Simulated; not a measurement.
# Relaxation around N on the O site in YScO₃

N on the O site in YScO₃, a crystal with space group Pnma: charge state −1, in a supercell of 40 atoms. The atoms were relaxed with PBEsol.

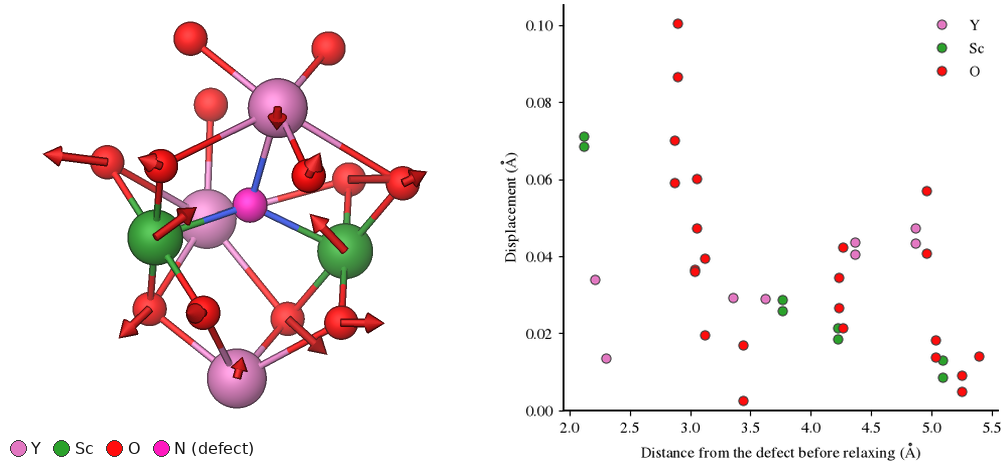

Left: the surroundings of the defect before relaxing, with arrows 15 times as long as the displacements. Right: how far each other atom moves.

The nearest neighbours of the N atom are two Sc and two Y. Their distance from it shrinks from 2.19 to 2.14 Å on average. The largest displacement of another atom is 0.10 Å; beyond 3.9 Å, half the shortest distance between a defect and its periodic image, no atom moves by more than 0.06 Å.

The run (relaxation of atoms, PBEsol, Y8Sc8NO23, 40 atoms, charge -1, k-mesh 1×1×1, cutoff 420 eV) took 22 s on 4 threads of Arm Neoverse V2, shared host.
